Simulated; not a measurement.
# Electron bands of S

S (space group R3̄, No. 148), with a = 10.818 Å and c = 4.280 Å. These bands were calculated with the LDA functional (a plane-wave cutoff of 420 eV and 4 × 4 × 4 k-points). Dots are the computed points. Zero is the top of the valence band.

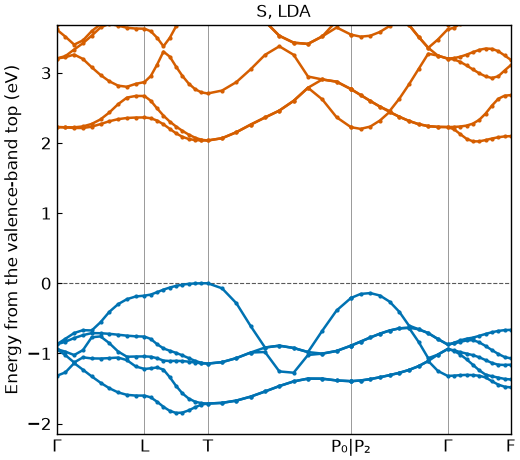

**Where on the path is the highest filled state?** At T.

**Where does the lowest empty state lie?** Between Γ and F (about 50 % of the way from Γ). Another minimum, at T, lies only 13 meV higher.

**Is the gap on this path direct, and how large is it?** Indirect, 2.02 eV; the smallest vertical gap is 2.04 eV.

LDA as a rule gives too small a gap, so the measured one is probably larger.

The underlying crystal structure is not the ambient form of S, or its cell was measured under non-ambient conditions.

Run time: 10 s on 4 threads of Arm Neoverse V1, shared host (SCF and bands, LDA, S, 6 atoms, k-mesh 4×4×4, cutoff 420 eV).
